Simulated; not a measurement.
# KCl: vibrational heat capacity

Sylvite (KCl), cubic, space group Fm3̄m (No. 225); a = 6.077 Å. The phonons behind the curve were computed with LDA from displaced atoms in supercells that cover a 6 × 6 × 6 mesh of wavevectors (a plane-wave cutoff of 420 eV and 6 × 6 × 6 k-points for the unit cell), at the computed lattice constants.

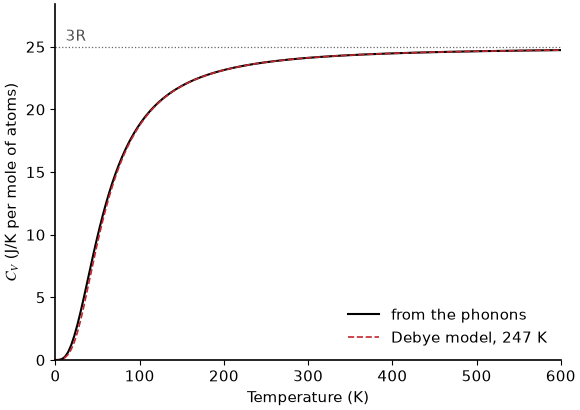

At 300 K the heat capacity is 24.1 J/K per mole of atoms, 97 % of the classical 3R = 24.9. Half of 3R is reached at 60 K and 90 % at 168 K. The highest phonon frequency is 222 cm⁻¹, which corresponds to 319 K: far below that temperature the stiffest modes are hardly excited. The dashed line is a Debye model with 247 K, taken from the second moment of the spectrum. It departs most near 34 K, where it is 0.7 J/K lower than the sum over the computed modes. All of this is harmonic, at constant volume.

Measured cost: 20 min on 8 threads of Intel Xeon at 2.70GHz, shared host (finite-displacement phonons and thermal conductivity, LDA, KCl, 2 atoms in the unit cell, k-mesh 6×6×6, cutoff 420 eV, q-mesh 6×6×6, third-order supercell 3×3×3, dense mesh 17×17×17).
